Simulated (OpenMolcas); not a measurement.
## Multiconfigurational calculation, with input and output: Tl

System: Tl.
Method: state-averaged SS-RASPT2, IPEA shift 0.25, imaginary shift 0.1 hartree, closed shells 5d 6s correlated, active space 1 electron in the shells 6p 6d 7s; RAS3 6d 7s with at most 1 electron, basis ANO-RCC, DKH2 scalar Hamiltonian, spin-orbit coupling by RASSI with atomic mean-field integrals (OpenMolcas).

### Results in brief

- outcome: converged
- lowest level: 6p ²P°₁/₂
- first excited level: 6p ²P°₃/₂, 6,451 cm⁻¹ (measured: 7,793)
- energy of the lowest spin-free term: −20226.86694 hartree
- energy of the lowest spin-orbit level: −20226.88653 hartree
- CASPT2 correlation energy: −0.4648 hartree
- largest spread among components of a term: 112.3 cm⁻¹
- lowest reference weight: 0.898
- hardware: 1 CPU thread, shared host
- wall time: 34 s

### Remarks

The components of ²D, which symmetry makes degenerate, are split by 112 cm⁻¹ in CASPT2. This is an artefact; the levels of such states rest on averages and are uncertain by about as much. The run is of multi-state type; this report uses its single-state energies. Caveats: spin-orbit splittings of 6p ions too small; only configurations of the active space are included.

### Input
```
&GATEWAY
Coord
1

Tl 0.0 0.0 0.0
Basis=ANO-RCC
Group=XYZ
NoMove
AngMom=0.0 0.0 0.0
AMFI
&SEWARD
&RASSCF
FileOrb=start.orb
Symmetry=2
Spin=2
nActEl=1 0 1
Inactive=21 19
Ras2=0 3
Ras3=6 0
CIRoot=3 3 1
SDav=3
CIMx=300
Iter=120 100
PrWF=0.3
OrbListing=Nothing
MaxOrb=0
Thrs=2.0e-7 1.0e-1 5.0e-4
Atom
>>> COPY $Project.JobIph JOB001
&RASSCF
FileOrb=start.orb
Symmetry=1
Spin=2
nActEl=1 0 1
Inactive=21 19
Ras2=0 3
Ras3=6 0
CIRoot=6 6 1
SDav=6
CIMx=300
Iter=120 100
PrWF=0.3
OrbListing=Nothing
MaxOrb=0
Thrs=2.0e-7 1.0e-1 5.0e-4
Atom
>>> COPY $Project.JobIph JOB002
&RASSI
NrOfJobIphs=2 3 6
1 2 3
1 2 3 4 5 6
IphNames
JOB001
JOB002
EJob
SpinOrbit
DIPRint=1.0
SOCoupling=1000.0
Subsets=2
MEES
Property=10
'ANGMOM' 1 'ANGMOM' 2 'ANGMOM' 3 'MLTPL  1' 1 'MLTPL  1' 2 'MLTPL  1' 3
'AMFI' 1 'AMFI' 2 'AMFI' 3 'MLTPL  2' 6
SOProperty=3
'ANGMOM' 1 'ANGMOM' 2 'ANGMOM' 3
>>> COPY JOB001 $Project.JobIph
&CASPT2
Multistate=3 1 2 3
Frozen=15 19
IPEA=0.25
Imaginary=0.1
MaxIter=60
WThr=0.0 0.3 0.05
PrWF=0.5
NoMix
>>> COPY JOB002 $Project.JobIph
&CASPT2
Multistate=6 1 2 3 4 5 6
Frozen=15 19
IPEA=0.25
Imaginary=0.1
MaxIter=60
WThr=0.0 0.3 0.05
PrWF=0.5
NoMix
```

The file start.orb holds starting orbitals from an earlier step. A driver script formed the levels outside the program, from RASSI's spin-orbit matrix and the CASPT2 energies (for multi-state variants, the effective Hamiltonian), averaged over the components of each term or state. The log and the time are those of the CASPT2 step.

### Output (extracts)
```
--- CASPT2 ---
Orbital specifications:
      -----------------------

      Symmetry species                           1   2
                                                ag  au
      Frozen orbitals                           15  19
      Inactive orbitals                          6   0
      Active orbitals                            6   3
      Secondary orbitals                        65  50
      Deleted orbitals                           0   0
      Number of basis functions                 92  72
Type of calculation                        MS-CASPT2
      Fock operator                              state-specific
      IPEA shift                                 0.25
      Real shift                                 0.00
      Imaginary shift                            0.10
      The input orbitals will be transformed to quasi-canonical
Reference energy:      -20226.4021325120
      E2 (Non-variational):      -0.4644109167
      Shift correction:          -0.0003928130
      E2 (Variational):          -0.4648037297
      Total energy:          -20226.8669362417
      Residual norm:              0.0000008352
      Reference weight:           0.89927
      Contributions to the CASPT2 correlation energy
      Active & Virtual Only:          0.0000000002
      One Inactive Excited:          -0.0317732414
      Two Inactive Excited:          -0.4326376755
Reference energy:      -20226.4021325014
      E2 (Non-variational):      -0.4644109169
      Shift correction:          -0.0003928130
      E2 (Variational):          -0.4648037300
      Total energy:          -20226.8669362314
      Residual norm:              0.0000008352
      Reference weight:           0.89927
      Contributions to the CASPT2 correlation energy
      Active & Virtual Only:          0.0000000002
      One Inactive Excited:          -0.0317732415
      Two Inactive Excited:          -0.4326376756
::    CASPT2 Root  1     Total energy: -20226.86693624
::    CASPT2 Root  2     Total energy: -20226.86693623
::    CASPT2 Root  3     Total energy: -20226.86693623
::    MS-CASPT2 Root  1     Total energy: -20226.86693624
::    MS-CASPT2 Root  2     Total energy: -20226.86693623
::    MS-CASPT2 Root  3     Total energy: -20226.86693623
--- CASPT2 ---
Orbital specifications:
      -----------------------

      Symmetry species                           1   2
                                                ag  au
      Frozen orbitals                           15  19
      Inactive orbitals                          6   0
      Active orbitals                            6   3
      Secondary orbitals                        65  50
      Deleted orbitals                           0   0
      Number of basis functions                 92  72
Type of calculation                        MS-CASPT2
      Fock operator                              state-specific
      IPEA shift                                 0.25
      Real shift                                 0.00
      Imaginary shift                            0.10
      The input orbitals will be transformed to quasi-canonical
Reference energy:      -20226.2899845982
      E2 (Non-variational):      -0.4627608088
      Shift correction:          -0.0004633867
      E2 (Variational):          -0.4632241955
      Total energy:          -20226.7532087937
      Residual norm:              0.0000002887
      Reference weight:           0.89843
      Contributions to the CASPT2 correlation energy
      Active & Virtual Only:         -0.0000000003
      One Inactive Excited:          -0.0152691873
      Two Inactive Excited:          -0.4474916213
Reference energy:      -20226.2520186161
      E2 (Non-variational):      -0.4583269015
      Shift correction:          -0.0004801121
      E2 (Variational):          -0.4588070137
      Total energy:          -20226.7108256297
      Residual norm:              0.0000001399
      Reference weight:           0.89895
      Contributions to the CASPT2 correlation energy
      Active & Virtual Only:         -0.0000000000
      One Inactive Excited:          -0.0099996080
      Two Inactive Excited:          -0.4483272935
::    CASPT2 Root  1     Total energy: -20226.75320879
::    CASPT2 Root  2     Total energy: -20226.71082563
::    CASPT2 Root  3     Total energy: -20226.71082576
::    CASPT2 Root  4     Total energy: -20226.71082528
::    CASPT2 Root  5     Total energy: -20226.71082188
::    CASPT2 Root  6     Total energy: -20226.71031419
::    MS-CASPT2 Root  1     Total energy: -20226.75320882
::    MS-CASPT2 Root  2     Total energy: -20226.71082614
::    MS-CASPT2 Root  3     Total energy: -20226.71082555
::    MS-CASPT2 Root  4     Total energy: -20226.71082507
::    MS-CASPT2 Root  5     Total energy: -20226.71082177
::    MS-CASPT2 Root  6     Total energy: -20226.71031419
```

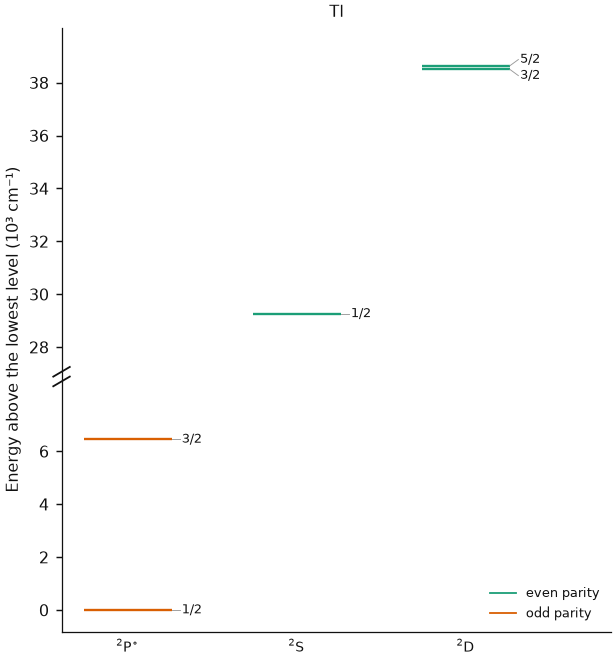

Level diagram of neutral thallium. The lowest level is 6p ²P°₁/₂. The first excited level, 6p ²P°₃/₂, lies at 6,450 cm⁻¹. Among those computed, the lowest level of opposite parity, 7s ²S₁/₂, is at 29,300 cm⁻¹. The leading LS term holds 100 % of a level on average. The ground level has g = 0.666. Spin-orbit coupling puts the ground level 4,300 cm⁻¹ below the lowest spin-free term.

| Configuration | Level | E (cm⁻¹) | Landé g |
| --- | --- | --- | --- |
| 6p | ²P°₁/₂ | 0 | 0.666 |
| 6p | ²P°₃/₂ | 6,451 | 1.334 |
| 7s | ²S₁/₂ | 29,260 | 2.002 |
| 6d | ²D₃/₂ | 38,500 | 0.800 |
| 6d | ²D₅/₂ | 38,640 | 1.200 |

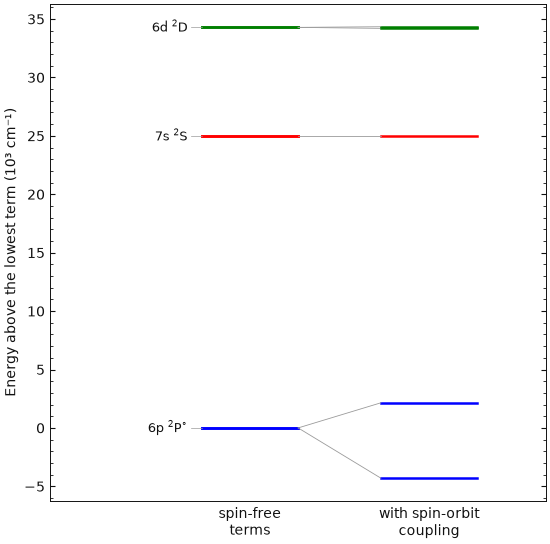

Terms of Tl I (neutral thallium) without and with spin-orbit coupling; the J values are left off. 6p ²P° (at 0) splits over 6,450 cm⁻¹ into J = 1/2, 3/2 from the bottom up (normal); 7s ²S (at 25,000 cm⁻¹) gives the one level J = 1/2; 6d ²D (at 34,300 cm⁻¹) splits over 140 cm⁻¹ into J = 3/2, 5/2 from the bottom up (normal). The ground level lies 4,300 cm⁻¹ below the lowest term.
